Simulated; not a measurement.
**The vacancy V_K (site 1) in K2SO4 (Cmcm) at charge 0**

One charge state (0) of a vacancy in K2SO4 (Cmcm), run in a cell of 56 host atoms with 1 K taken out.

Method: plane-wave PAW DFT, PBEsol; relaxation and single points of a defect supercell.

## 1. Starting point

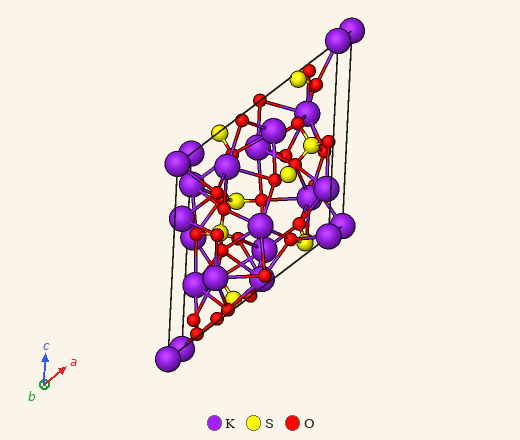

The cell as given, slightly off an axis (potassium purple, sulfur yellow, oxygen red). Bonds to atoms that aren't drawn are left out. Some periodic images of atoms are drawn too.

The cell holds 55 atoms: 15 K, 8 S and 32 O. Cell: a = 12.642 Å, b = 9.843 Å, c = 11.512 Å, α = 72.1°, β = 47.8°, γ = 60.1°. It derives from K2SO4 (space group Cmcm). Nearest the centre at fractional (0.473, 0.529, 0.483): O55 at 2.74 Å, O24 at 2.80 Å, O31 at 2.80 Å, O37 at 2.82 Å, O41 at 2.83 Å, O46 at 2.84 Å, O48 at 2.92 Å, O29 at 2.97 Å.

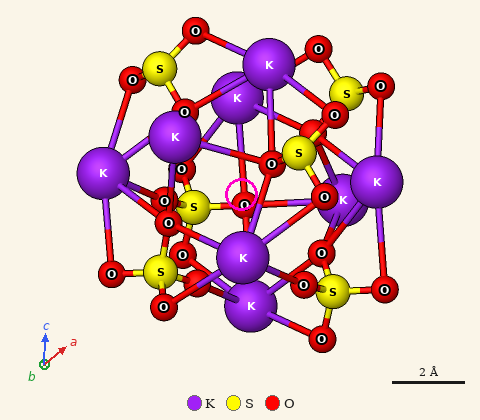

The atoms within 5 Å of the centre. A ring marks the centre wherever it is empty.

Known beforehand: the electronic dielectric constant, (2.29, 2.31, 2.28), and the static one, principal values (5.68, 6.17, 24.79), from a response run on this crystal (DFPT, PBEsol) at that run's own cell.

The cell's shortest repeat is 9.8 Å. The defect is built on the structure that the defect-free cell relaxes to from random displacements, which lies below the symmetric one at these k-points.

Spin is on, and the cell's moment is fixed at 1 μB.

## 2. Relaxing the atoms, PBEsol

Each atom starts 0.05 Å or so off its site in a random direction. Forces are taken at one point at (¼, ¼, ¼). The electron count is odd, so at least one spin is unpaired; this run locks the moment at 1 μB.

q0_M1.relax/input.yaml reads:

```yaml
crystal:
  lattice:
    - [-0.0129981, 9.88623342, 7.87992937]
    - [5.88527326, 0.0, 7.88951006]
    - [5.89827136, 9.88623342, 0.00958069]
  atoms:
    - { symbol: K, position: [0.06500684, 0.74455951, 0.26695278] }
    - { symbol: K, position: [0.01711969, 0.67345257, 0.81487616] }
    - { symbol: K, position: [0.51710267, 0.173522, 0.31488386] }
    - { symbol: K, position: [0.56486879, 0.24461886, 0.76704318] }
    - { symbol: K, position: [0.4947052, 0.81489221, 0.17331813] }
    - { symbol: K, position: [0.42341462, 0.76724636, 0.74451333] }
    - { symbol: K, position: [0.92338995, 0.26718904, 0.24454194] }
    - { symbol: K, position: [0.99455034, 0.31489303, 0.67339618] }
    - { symbol: K, position: [0.23294311, 0.26559663, 0.22291465] }
    - { symbol: K, position: [0.27846722, 0.22297917, 0.76566649] }
    - { symbol: K, position: [0.77848385, 0.72298958, 0.2657088] }
    - { symbol: K, position: [0.73292357, 0.76561218, 0.72289119] }
    - { symbol: K, position: [-0.02702793, 0.02851202, -0.01711634] }
    - { symbol: K, position: [0.01564339, -0.01714564, 0.52855312] }
    - { symbol: K, position: [0.51566846, 0.48288248, 0.028514] }
    - { symbol: S, position: [0.22540886, 0.54596953, 0.44243172] }
    - { symbol: S, position: [0.19242216, 0.53623605, 0.97542355] }
    - { symbol: S, position: [0.69243601, 0.03626541, 0.47539489] }
    - { symbol: S, position: [0.72537873, 0.04590748, 0.94248061] }
    - { symbol: S, position: [0.29590332, 0.97543178, 0.03623101] }
    - { symbol: S, position: [0.28626597, 0.94234337, 0.54591492] }
    - { symbol: S, position: [0.78623719, 0.44236255, 0.04593199] }
    - { symbol: S, position: [0.79591858, 0.47541962, 0.53625832] }
    - { symbol: O, position: [0.3374228, 0.6212442, 0.33930755] }
    - { symbol: O, position: [0.30425794, 0.49957476, 1.00270239] }
    - { symbol: O, position: [0.80424298, -0.00043262, 0.50272489] }
    - { symbol: O, position: [0.83740997, 0.12116826, 0.83924723] }
    - { symbol: O, position: [0.19295304, 1.00286883, 0.00016372] }
    - { symbol: O, position: [0.20199128, 0.83924857, 0.62166369] }
    - { symbol: O, position: [0.70199579, 0.33925866, 0.12152488] }
    - { symbol: O, position: [0.69299292, 0.50280441, 0.50017791] }
    - { symbol: O, position: [0.25009081, 0.05367027, 0.44295074] }
    - { symbol: O, position: [0.37144646, 0.08723149, 0.9518606] }
    - { symbol: O, position: [0.87135553, 0.58730931, 0.45196282] }
    - { symbol: O, position: [0.75013512, 0.55374507, 0.94293659] }
    - { symbol: O, position: [0.0892574, 0.45207237, 0.0872042] }
    - { symbol: O, position: [0.25238263, 0.44348939, 0.55446018] }
    - { symbol: O, position: [0.75239529, 0.94348574, 0.05449916] }
    - { symbol: O, position: [0.58923767, 0.95211959, 0.58714262] }
    - { symbol: O, position: [0.250461, 0.4474339, 0.34306931] }
    - { symbol: O, position: [0.28434893, 0.48656098, 0.81027589] }
    - { symbol: O, position: [0.78439499, 0.98660548, 0.31023585] }
    - { symbol: O, position: [0.7503567, 0.94731346, 0.84323147] }
    - { symbol: O, position: [0.19784884, 0.00027364, 0.20900104] }
    - { symbol: O, position: [0.23621721, 0.03486861, 0.6686586] }
    - { symbol: O, position: [0.73608885, 0.5348298, 0.16877936] }
    - { symbol: O, position: [0.69784988, 0.50019879, 0.70904453] }
    - { symbol: O, position: [0.45905446, 0.84290963, 0.44782145] }
    - { symbol: O, position: [0.41878673, 0.81029391, 0.98618847] }
    - { symbol: O, position: [0.91888691, 0.31032549, 0.48615805] }
    - { symbol: O, position: [0.9590277, 0.34294602, 0.94789529] }
    - { symbol: O, position: [0.09311446, 0.70908189, 0.00052093] }
    - { symbol: O, position: [0.06036969, 0.66905192, 0.53416664] }
    - { symbol: O, position: [0.56035045, 0.16900757, 0.0342306] }
    - { symbol: O, position: [0.59315379, 0.20911595, 0.50048621] }
  host:
    repeats: [1, 1, 1]
    atoms:
      - { symbol: K, position: [0.06500684, 0.74455951, 0.26695278] }
      - { symbol: K, position: [0.01711969, 0.67345257, 0.81487616] }
      # ... 54 more atoms of the perfect host
basis:
  ecutwfc: 420
  xc_grid: 2
hamiltonian:
  xc: pbesol
kpoints:
  mp_grid: { grid: [1, 1, 1], shift: [0.25, 0.25, 0.25] }
magnetization:
  spin_polarized: true
  initial_magnetization: 1
  spin_locking: { lock_magnetization: hard }
scf:
  occupations: { method: fixed }
  max_iter: 100
output:
  forces: true
  charged_corrections:
    epsilon: [2.29, 2.31, 2.28]
    static_epsilon: [[24.79, 0.0, 0.03], [0.0, 5.68, 0.0], [0.03, 0.0, 6.17]]
    defect_position: [0.472891, 0.528589, 0.482983]
relax:
  f_tol: 0.02
  max_steps: 80
  random_displacement: { amplitude: 0.05, seed: 9905 }
checkpoint:
  write: "../q0_M1.relax.run"
  compress: false
  write_wavefunctions: true
  write_every: 100000
```

The run is started by

```
> dft run input.yaml --threads 4 --pin off --max-ram 7536MiB --backend cpu --events-out ev --progress --plain --runs-dir out
```

Numbers of over 12 decimals in the logs are rounded to 6 here.

Log:

```text
[... repeated set-up lines and file paths are left out, and long positions are rounded to six places ...]
Engine: dft, aarch64-unknown-linux-gnu
Pseudopotentials: kind: paw
Pseudopotential: K, paw, valence charge 9, recommended cutoff 420 eV (normal), K.paw
Pseudopotential: S, paw, valence charge 6, recommended cutoff 420 eV (normal), S.paw
Pseudopotential: O, paw, valence charge 6, recommended cutoff 420 eV (normal), O.paw
Functional definition: PBEsol
  exchange = pbesol_x
  correlation = pbesol_c
Crystal: 55 atoms, lattice volume = 918.986 Å³
Basis set: ecut = 420 eV, 17985 PW (Γ), exchange–correlation on 180×144×160 points (8 copies of the dense FFT grid, shifted against one another)
Bands: 243, of which v1, the nominal top of the filled ones, is band 188 counted from 1 (187 counted from 0)
Symmetry: 1 space group operations
k-points: 1
Non-local potential: K, projectors of the file, l = 0: 3, l = 1: 2, l = 2: 2
Non-local potential: S, projectors of the file, l = 0: 2, l = 1: 2, l = 2: 2
Non-local potential: O, projectors of the file, l = 0: 2, l = 1: 2, l = 2: 1
PAW form: soft (Blöchl's): semilocal exchange-correlation on the pseudo side does not see the compensation charge
PAW frozen core: K, regenerated for the run's functional, and the local potential with it (the file was generated under x = pbe(κ = 0.804, μ = 0.219515), c = pbe(β = 0.066725))
PAW frozen core: S, regenerated for the run's functional, and the local potential with it (the file was generated under x = pbe(κ = 0.804, μ = 0.219515), c = pbe(β = 0.066725))
PAW frozen core: O, regenerated for the run's functional, and the local potential with it (the file was generated under x = pbe(κ = 0.804, μ = 0.219515), c = pbe(β = 0.066725))
PAW one-centre angular grid: K, 110 points (default); XC on 64 Gauss nodes
PAW one-centre angular grid: S, 110 points (default); XC on 64 Gauss nodes
PAW one-centre angular grid: O, 110 points (default); XC on 64 Gauss nodes
Initial density: superposition of atomic densities (chi_scale 0.1, normalization cell, long waves kept (reshape's long-wave potential 0.33 eV rms))
Starting moments: Σ|m| = 1 μB on 55 of 55 sites
Initial wavefunctions: pseudopotential atomic-orbital guess
Functional: x = pbesol(κ = 0.804, μ = 0.123457), c = pbesol(β = 0.046)
SCF iter   1: F=—  HF=-47825.632114 eV  |F-HF|=—  |Δ(HF+E_count)|=         —  Δρ=4.22e-2 (↑3.93e-2 ↓4.22e-2)  dr2=1.10e2  dr2_m=4.81e-1  M=1.000 μB ∫|m|=1.065 μB  β_m=0.30  ethr=3.10e-3  ⟨swp⟩=6.0  Hψ=1966  notcnv=0  defer=104
preconditioner: auto → Resta (q_TF=auto, 2.350 Å⁻¹)  ε∞=3.1  [insulator: Δε(μ)=0.093 eV  Ē_g=15.878 eV  n_scr=214 (ndim 8)  ℏωp=22.8 eV  f_vac=0.021  ε∞_Penn≈3.1]
spin=Collinear: Resta preconditioning applied to the charge; magnetization (m = ρ↑ − ρ↓) channel mixes plain (no charge-response kernel on spin).
SCF iter   2: F=—  HF=-47801.488400 eV  |F-HF|=—  |Δ(HF+E_count)|=    2.41e1  Δρ=2.76e-2 (↑2.48e-2 ↓2.76e-2)  dr2=4.13e1  dr2_m=2.73e-1  M=1.000 μB ∫|m|=1.090 μB  β_m=0.48  ethr=3.10e-3  ⟨swp⟩=3.0  Hψ=860  notcnv=0  defer=107
SCF iter   3: F=—  HF=-47790.934153 eV  |F-HF|=—  |Δ(HF+E_count)|=    1.06e1  Δρ=2.92e-2 (↑1.39e-2 ↓2.92e-2)  dr2=1.77e1  dr2_m=7.63e-1  M=1.000 μB ∫|m|=1.192 μB  β_m=0.41  ethr=3.10e-3  ⟨swp⟩=5.0  Hψ=1167  notcnv=0  defer=107
SCF iter   4: F=—  HF=-47787.763681 eV  |F-HF|=—  |Δ(HF+E_count)|=    3.17e0  Δρ=1.66e-2 (↑5.89e-3 ↓1.66e-2)  dr2=4.87e0  dr2_m=4.73e-1  M=1.000 μB ∫|m|=1.176 μB  β_m=0.62  ethr=3.10e-3  ⟨swp⟩=2.0  Hψ=828  notcnv=0  defer=107
SCF iter   5: F=—  HF=-47787.683808 eV  |F-HF|=—  |Δ(HF+E_count)|=   7.99e-2  Δρ=1.69e-2 (↑5.77e-3 ↓1.69e-2)  dr2=4.90e0  dr2_m=4.67e-1  M=1.000 μB ∫|m|=1.171 μB  β_m=0.56  ethr=1.30e-3  ⟨swp⟩=3.5  Hψ=849  notcnv=0  defer=106
SCF iter   6: F=—  HF=-47787.900926 eV  |F-HF|=—  |Δ(HF+E_count)|=   2.17e-1  Δρ=1.74e-2 (↑4.51e-3 ↓1.74e-2)  dr2=4.95e0  dr2_m=4.43e-1  M=1.000 μB ∫|m|=1.188 μB  β_m=0.42  ethr=1.30e-3  ⟨swp⟩=3.5  Hψ=720  notcnv=0  defer=107
SCF iter   7: F=—  HF=-47787.509266 eV  |F-HF|=—  |Δ(HF+E_count)|=   3.92e-1  Δρ=1.22e-2 (↑1.44e-3 ↓1.22e-2)  dr2=2.39e0  dr2_m=3.00e-1  M=1.000 μB ∫|m|=1.202 μB  β_m=0.47  ethr=1.30e-3  ⟨swp⟩=2.0  Hψ=735  notcnv=0  defer=107
SCF iter   8: F=—  HF=-47787.370170 eV  |F-HF|=—  |Δ(HF+E_count)|=   1.39e-1  Δρ=1.43e-2 (↑1.44e-3 ↓1.43e-2)  dr2=3.19e0  dr2_m=4.27e-1  M=1.000 μB ∫|m|=1.204 μB  β_m=0.56  ethr=6.36e-4  ⟨swp⟩=2.0  Hψ=385  notcnv=0  defer=107
SCF iter   9: F=—  HF=-47787.336589 eV  |F-HF|=—  |Δ(HF+E_count)|=   3.36e-2  Δρ=8.35e-3 (↑1.92e-3 ↓8.35e-3)  dr2=1.06e0  dr2_m=1.38e-1  M=1.000 μB ∫|m|=1.164 μB  β_m=0.52  ethr=6.36e-4  ⟨swp⟩=3.0  Hψ=546  notcnv=0  defer=107
SCF iter  10: F=—  HF=-47787.343372 eV  |F-HF|=—  |Δ(HF+E_count)|=   6.78e-3  Δρ=1.48e-2 (↑1.04e-3 ↓1.48e-2)  dr2=3.29e0  dr2_m=4.54e-1  M=1.000 μB ∫|m|=1.205 μB  β_m=0.48  ethr=2.82e-4  ⟨swp⟩=3.5  Hψ=554  notcnv=0  defer=107  recentre
SCF iter  11: F=—  HF=-47787.289972 eV  |F-HF|=—  |Δ(HF+E_count)|=   5.34e-2  Δρ=1.07e-2 (↑6.75e-4 ↓1.07e-2)  dr2=1.78e0  dr2_m=2.39e-1  M=1.000 μB ∫|m|=1.188 μB  β_m=0.41  ethr=2.82e-4  ⟨swp⟩=3.0  Hψ=461  notcnv=0  defer=107
[...]
SCF 1 converged in 36 iterations: F = -47787.194095 eV  dr2 = 9.72e-8
  greatest PAW one-centre occupation: 0.986 electrons in one spin orbital (limit 2), on the K atom at site 12 (counted from 0), in its partial waves of l = 0
relax step   1: F+E_penalty+E_count = -47787.19409488 eV  Δ(F+E_penalty+E_count) = +0.000e0 eV  max|allowed force component| = 6.866e0 eV/Å  Δτ_max = 0.0000 Å  (36 SCF iters, dr2 threshold 1.00e-5 eV, accepted)
[...]
relax step   2: F+E_penalty+E_count = -47788.35073263 eV  Δ(F+E_penalty+E_count) = -1.157e0 eV  max|allowed force component| = 3.946e0 eV/Å  Δτ_max = 0.1963 Å  (22 SCF iters, dr2 threshold 1.00e-4 eV, accepted)
relax step   3: F+E_penalty+E_count = -47789.06802822 eV  Δ(F+E_penalty+E_count) = -7.173e-1 eV  max|allowed force component| = 2.467e-1 eV/Å  Δτ_max = 0.1967 Å  (17 SCF iters, dr2 threshold 1.00e-4 eV, accepted)
relax step   4: F+E_penalty+E_count = -47789.04694997 eV  Δ(F+E_penalty+E_count) = +2.108e-2 eV  max|allowed force component| = 3.371e-1 eV/Å  Δτ_max = 0.2000 Å  (22 SCF iters, dr2 threshold 3.81e-6 eV, rejected (line search))
relax step   5: F+E_penalty+E_count = -47789.09687104 eV  Δ(F+E_penalty+E_count) = -2.884e-2 eV  max|allowed force component| = 5.744e-2 eV/Å  Δτ_max = 0.0993 Å  (23 SCF iters, accepted)
relax step   6: F+E_penalty+E_count = -47789.09705141 eV  Δ(F+E_penalty+E_count) = -1.804e-4 eV  max|allowed force component| = 7.966e-2 eV/Å  Δτ_max = 0.1000 Å  (19 SCF iters, accepted)
relax step   7: F+E_penalty+E_count = -47789.10102500 eV  Δ(F+E_penalty+E_count) = -3.974e-3 eV  max|allowed force component| = 3.082e-2 eV/Å  Δτ_max = 0.0533 Å  (22 SCF iters, accepted)
[...]
relax step   8: F+E_penalty+E_count = -47789.10135002 eV  Δ(F+E_penalty+E_count) = -3.250e-4 eV  max|allowed force component| = 1.738e-2 eV/Å  Δτ_max = 0.0136 Å  (15 SCF iters, accepted)
NSCF: frozen V_eff on 1 k-points
the band table was solved once a step of the walk had ended and its energy, with any forces and stress, was formed, with the checks that follow a solve (2491 applications of the Hamiltonian). They found nothing against the state; [...]
SCF converged after 15 iterations
Stability checked in part: among states of this total moment the steps that led to this state did not find it unstable. No probe was made; neither looks for a lower state of another moment (fixed_total_moment; see scf.lower_state_search)
Magnetization: 1.0000 μB (188.0000 up, 187.0000 down)
Absolute magnetization: 1.1262 μB (∫|ρ↑−ρ↓|, with the PAW one-centre terms)
Spin contamination: 0.0006 ħ² per cell (⟨S²⟩ above its minimum at these occupations)
Per-site moments (μB) at R_I (Å): [(-0.000100432, 1.149432), (-7.386918675948127e-5, 1.112335), (-0.000159945, 1.113568), [... 52 left out ...]
Free energy (F): -47789.101350 eV
Harris-Foulkes:  -47789.101350 eV  (|F-HF|=1.02e-8)
Internal energy: -47789.101350 eV  (E = F + TS)
E sigma→0 (E₀):  -47789.101350 eV
Fermi energy:    2.743897 (↑ 2.678398, ↓ 2.743897) eV
--- Per-component energies (eV) ---
  E_band       = -2591.403975
  E_kinetic    = 10394.499734
  E_local      = -24986.182435  (includes V_loc(G=0)·N_el)
  E_nonlocal   = 1957.910804
  E_hartree    = 8928.437385
  E_xc         = -5124.104092
  E_vxc        = -6174.493868  (∫ρ·V_xc dr)
  E_paw        = -20987.611288  (= ΣΔE_a)
  E_vpaw       = -1640.090189  (= ΣTr[D̂ρ^β])
  E_aug_tail   = 0.077978  (compensation charges beyond the density's cutoff)
  E_ewald      = -17975.372521
  E_core_change = 3.243085  (= ΣΔE_core)
  E_smearing   = -0.000000  (= −TS)
  E_closure    = 0.000000  (closes the sum)
  Σ components = -47789.101350   (vs F -47789.101350, Δ=0.00e0)
--- Forces (eV/Å), atoms counted from 1 ---
  atom   1  K     -0.00104987    -0.00213949     0.00058382
  atom   2  K     -0.00037963     0.00097617    -0.00167572
  [... 13 atoms left out ...]
  atom  16  S      0.00370454     0.00065957    -0.00603823
  [... 7 atoms left out ...]
  atom  24  O      0.00072947    -0.00074819    -0.00030725
  [... 4 atoms left out ...]
  atom  29  O     -0.00145492    -0.00336584     0.00025553
  atom  30  O      0.00104868    -0.00083477     0.00227241
  atom  31  O      0.00294495    -0.00058322     0.00085916
  [... 5 atoms left out ...]
  atom  37  O     -0.00090956    -0.00172771     0.00085750
  [... 3 atoms left out ...]
  atom  41  O      0.00125873    -0.00045538    -0.00197296
  [... 4 atoms left out ...]
  atom  46  O     -0.00253140     0.00076487    -0.00066726
  [... 1 atom left out ...]
  atom  48  O      0.00017847    -0.00212592    -0.00195847
  [... 6 atoms left out ...]
  atom  55  O      0.00051959     0.00027386    -0.00041134
  max |Σ_I F_I| component: 1.82e-5 eV/Å
--- Band table (eV) ---
  k-point 0 ↑: bands = ["-24.9153", "-24.8975", "-24.8771", "-24.8473", [... 235 left out ...] "12.2278", "12.2653", "12.3138", "12.3609"]
  k-point 0 ↓: bands = ["-24.9154", "-24.8976", "-24.8773", "-24.8474", [... 235 left out ...] "12.2356", "12.2777", "12.3226", "12.3712"]
--- Relaxed structure (8 steps of the walk, 7 accepted, 0 SCFs on fresh bases) ---
  F+E_penalty+E_count = -47789.10135002 eV   max|allowed force component| = 1.738e-2 eV/Å
  atoms:
    - { symbol: K, position: [0.070456, 0.744286, 0.261436] }
    - { symbol: K, position: [0.038329, 0.671086, 0.798635] }
    [... 13 atoms left out ...]
    - { symbol: S, position: [0.219590, 0.542873, 0.442832] }
    [... 7 atoms left out ...]
    - { symbol: O, position: [0.341977, 0.604473, 0.340424] }
    [... 4 atoms left out ...]
    - { symbol: O, position: [0.195566, 0.855531, 0.629250] }
    - { symbol: O, position: [0.714067, 0.339182, 0.119193] }
    - { symbol: O, position: [0.698481, 0.507206, 0.497891] }
    [... 5 atoms left out ...]
    - { symbol: O, position: [0.235780, 0.432865, 0.557207] }
    [... 3 atoms left out ...]
    - { symbol: O, position: [0.269081, 0.475221, 0.827516] }
    [... 4 atoms left out ...]
    - { symbol: O, position: [0.761802, 0.537833, 0.142316] }
    [... 1 atom left out ...]
    - { symbol: O, position: [0.454457, 0.858292, 0.448031] }
    [... 6 atoms left out ...]
    - { symbol: O, position: [0.586830, 0.190265, 0.508892] }
```

The job ended after 4.7 min (4 threads of Arm Neoverse V2, shared host; peak memory 2.7 GiB).

Step by step:

```tsv
step	energy less that of the first step (eV)	largest force component (eV/Å)
1	0.0000	6.8655
2	-1.1566	3.9461
3	-1.8739	0.2467
4	-1.8529	0.3371
5	-1.9028	0.0574
6	-1.9030	0.0797
7	-1.9069	0.0308
8	-1.9073	0.0174
```

Relaxation step 4 was tried and not accepted.

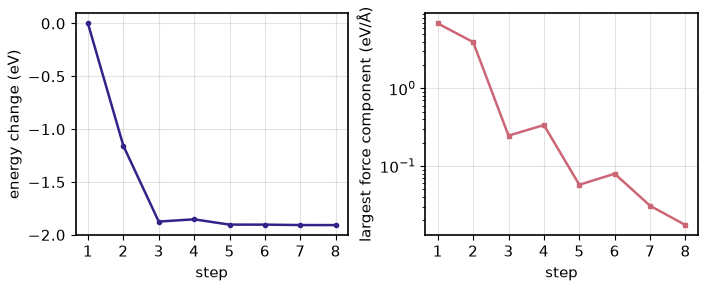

Energy and largest force along the relaxation.

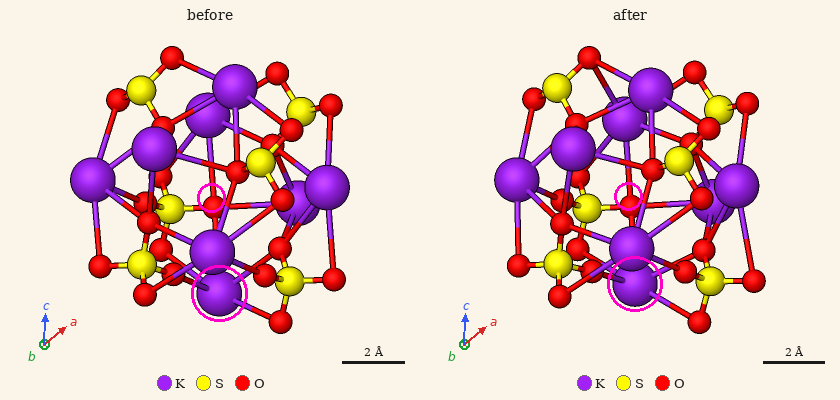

Before and after: the atoms that start within 5 Å of the centre. K5, which moves most, is ringed if it is among them. A ring with no atom in it marks the empty centre.

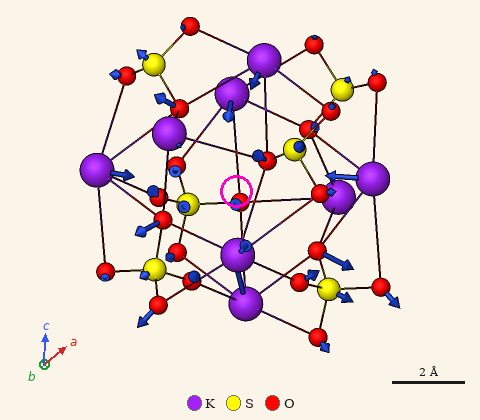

Displacements in the relaxation from the typed sites near the centre, exaggerated, the mean shift taken out; the longest in the cell stands for 0.33 Å. A ring marks the centre wherever it is empty.

The atoms that moved most (Å, from the sites as typed, ahead of the random displacement, the mean shift of all atoms taken out):

```tsv
atom	dx	dy	dz	length
K5	0.010	0.213	-0.254	0.332
O46	-0.130	-0.009	0.226	0.260
O37	-0.037	-0.138	-0.215	0.259
K6	-0.170	-0.120	-0.135	0.248
O39	-0.218	0.077	-0.081	0.245
K7	0.175	-0.095	-0.139	0.243
K3	0.117	0.058	0.173	0.217
O41	0.044	0.018	-0.210	0.215
```

The largest force component ends at 0.0174 eV/Å, within the tolerance of 0.02 eV/Å. The energy fell by 1.91 eV, counted from the randomly displaced start.

The atoms nearest to the centre after the run:

```tsv
atom	distance (Å)
O24	2.766
O31	2.871
O55	2.904
O41	2.999
O48	3.052
O37	3.080
O46	3.099
O29	3.102
```

[end of part 1 of 2]

[Logs are printed without paths, hosts, clocks, repeated set-up lines and the standing remarks that a program may print on its own settings, such as how far it seeks lower states.]

[Hosts, paths, dates, database ids (printed as entryN), source tags and the programs' standing remarks are cut or masked in the printed files.]

[A defect's name tells the site on which it was built; relaxed atoms can leave that site.]

[For some hosts the program warned that the k-mesh of the response run may be too coarse for force constants and the static dielectric constant; such warnings are not shown here.]
